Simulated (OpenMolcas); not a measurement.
Cu²⁺: multiconfigurational calculation

System: Cu²⁺, among 4 point charges of −2 e at 2.06 Å, square (D4h), whose field is part of the energies.
Method: state-averaged SS-CASPT2, IPEA shift 0.25, imaginary shift 0.1 hartree, closed shells 3s 3p correlated, active space 9 electrons in the shell 3d, basis ANO-RCC-VDZP, DKH2 scalar Hamiltonian, spin-orbit coupling by RASSI with atomic mean-field integrals (OpenMolcas).

Key numbers:

```
                                 quantity                      value
                                  outcome                  converged
      energy of the lowest spin-free term        −1656.89955 hartree
    energy of the lowest spin-orbit level        −1656.90060 hartree
                CASPT2 correlation energy            −0.5324 hartree
largest spread among components of a term                   0.0 cm⁻¹
                  lowest reference weight                      0.930
                                 hardware  1 CPU thread, shared host
                                wall time                     0.52 s
```

Notes:

Caveats: point charges lack covalency, field too small at true ligand charges.

The input:
```
&GATEWAY
Coord
1

Cu 0.0 0.0 0.0
Basis=ANO-RCC-VDZP
Group=XYZ
NoMove
AngMom=0.0 0.0 0.0
AMFI
XField
2 Angstrom 0
2.060000 0.000000 0.000000 -2.000000
0.000000 2.060000 0.000000 -2.000000
&SEWARD
&RASSCF
FileOrb=start.orb
Symmetry=1
Spin=2
nActEl=9 0 0
Inactive=3 6
Ras2=5 0
CIRoot=5 5 1
SDav=5
CIMx=300
Iter=120 100
PrWF=0.3
OrbListing=Nothing
MaxOrb=0
>>> COPY $Project.JobIph JOB001
&RASSI
NrOfJobIphs=1 5
1 2 3 4 5
IphNames
JOB001
EJob
SpinOrbit
DIPRint=1.0
SOCoupling=1000.0
Subsets=2
Property=9
'ANGMOM' 1 'ANGMOM' 2 'ANGMOM' 3 'MLTPL  1' 1 'MLTPL  1' 2 'MLTPL  1' 3
'AMFI' 1 'AMFI' 2 'AMFI' 3
SOProperty=3
'ANGMOM' 1 'ANGMOM' 2 'ANGMOM' 3
>>> COPY JOB001 $Project.JobIph
&CASPT2
Multistate=5 1 2 3 4 5
NoMult
Frozen=2 3
IPEA=0.25
Imaginary=0.1
MaxIter=60
WThr=0.0 0.3 0.05
PrWF=0.5
NoMix
```

The file start.orb holds starting orbitals from an earlier step. A driver script formed the levels outside the program, from RASSI's spin-orbit matrix and the CASPT2 energies (for multi-state variants, the effective Hamiltonian), averaged over the components of each term or state. The log and the time are those of the CASPT2 step.

Run as:
```bash
OMP_NUM_THREADS=1 MOLCAS_MEM=1689 MOLCAS_PROJECT=a pymolcas a.inp > a.log  # once for each step of the input, in one work folder
```

Output (extracts):
```
--- CASPT2 ---
Orbital specifications:
      -----------------------

      Symmetry species                           1   2
                                                ag  au
      Frozen orbitals                            2   3
      Inactive orbitals                          1   3
      Active orbitals                            5   0
      Secondary orbitals                         7  13
      Deleted orbitals                           0   0
      Number of basis functions                 15  19
Type of calculation                        SS-CASPT2
      Fock operator                              state-specific
      IPEA shift                                 0.25
      Real shift                                 0.00
      Imaginary shift                            0.10
      The input orbitals will be transformed to quasi-canonical
Reference energy:       -1656.3671899924
      E2 (Non-variational):      -0.5322347869
      Shift correction:          -0.0001296310
      E2 (Variational):          -0.5323644180
      Total energy:           -1656.8995544103
      Residual norm:              0.0000007803
      Reference weight:           0.93001
      Contributions to the CASPT2 correlation energy
      Active & Virtual Only:         -0.3066583160
      One Inactive Excited:          -0.1761271731
      Two Inactive Excited:          -0.0494492978
Reference energy:       -1656.3541310495
      E2 (Non-variational):      -0.5297018104
      Shift correction:          -0.0001283886
      E2 (Variational):          -0.5298301989
      Total energy:           -1656.8839612484
      Residual norm:              0.0000000914
      Reference weight:           0.93050
      Contributions to the CASPT2 correlation energy
      Active & Virtual Only:         -0.3047919783
      One Inactive Excited:          -0.1755024324
      Two Inactive Excited:          -0.0494073997
::    CASPT2 Root  1     Total energy:  -1656.89955441
::    CASPT2 Root  2     Total energy:  -1656.88396125
::    CASPT2 Root  3     Total energy:  -1656.84812006
::    CASPT2 Root  4     Total energy:  -1656.84812006
::    CASPT2 Root  5     Total energy:  -1656.83168072
```

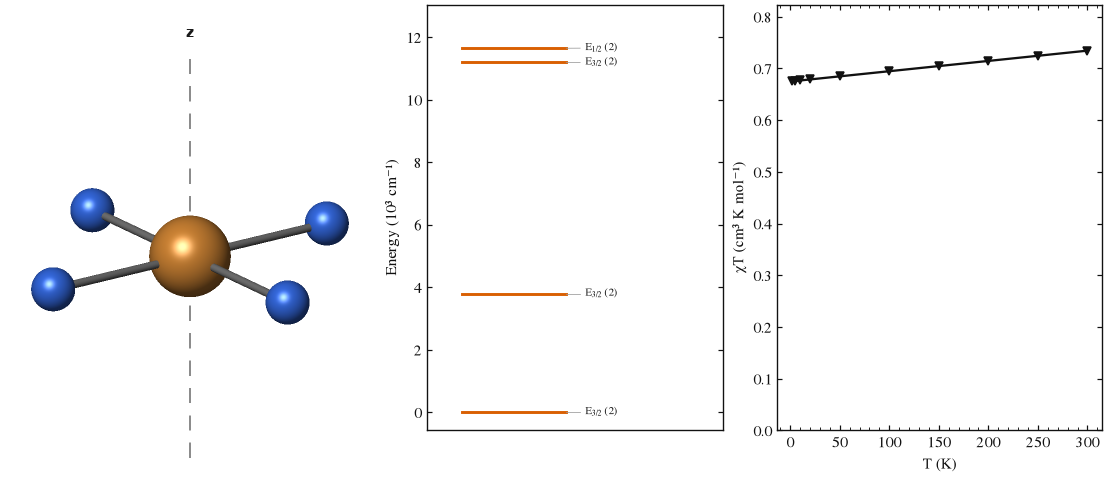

Figure 1. Cu²⁺ (3d⁹) among 4 point charges of −2 e at 2.06 Å, arranged as: square (D4h), with its levels and susceptibility. Labels give the representation in O, Td, D4 or D3 as the site allows (double group for half-integer spin) where it could be assigned and, in brackets, the degeneracy; spin-free states, where drawn, share the zero of the spin-orbit levels. Powder susceptibility by Van Vleck's formula. The ground level is E₃/₂, a Kramers doublet, 100 % from states of spin multiplicity 2. Its principal g values are 1.93, 1.93 and 3.76. The next level lies at 3,790 cm⁻¹ (E₃/₂). χT is 0.675 cm³ K mol⁻¹ at 2 K and 0.734 at 300 K, an effective moment of 2.42 μB.
